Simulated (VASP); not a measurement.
# Band structure of Lu₂CCl₂

Lu₂CCl₂ (space group R3̄m, No. 166); a = 3.587 Å and c = 27.458 Å. The plot shows bands computed with LDA in VASP (a plane-wave cutoff of 440 eV and 4 × 4 × 4 k-points). Dots are the computed points. Zero is the top of the valence band.

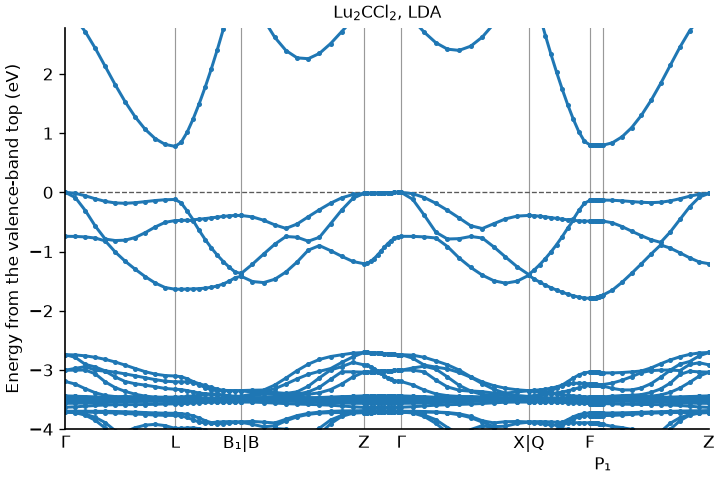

Along this path the valence-band top lies at Γ and the conduction-band bottom at L. That makes an indirect gap of 0.78 eV. Vertical transitions start at 0.90 eV, at L. The top valence bands (3 of them) reach down to −1.8 eV. Gaps from LDA tend to fall short of measured ones, often by a third or more. Whether Lu₂CCl₂ takes this structure at room conditions isn't tested here.

| point | highest filled (eV) | lowest empty (eV) | difference (eV) |
| --- | --- | --- | --- |
| Γ | 0.00 | 3.04 | 3.04 |
| L | −0.12 | 0.78 | 0.90 |
| B₁ | −0.39 | 3.55 | 3.95 |
| B | −0.39 | 3.55 | 3.95 |
| Z | −0.02 | 3.03 | 3.04 |
| X | −0.39 | 3.57 | 3.96 |
| Q | −0.39 | 3.57 | 3.96 |
| F | −0.13 | 0.80 | 0.93 |
| P₁ | −0.13 | 0.80 | 0.93 |

Some of these levels lie outside the frame of the plot.

Run time: 6.8 min on 4 MPI ranks of Intel Xeon Platinum 8488C (Sapphire Rapids), shared host (VASP, SCF and bands, LDA, Lu2CCl2, 5 atoms, k-mesh 4×4×4, cutoff 440 eV).
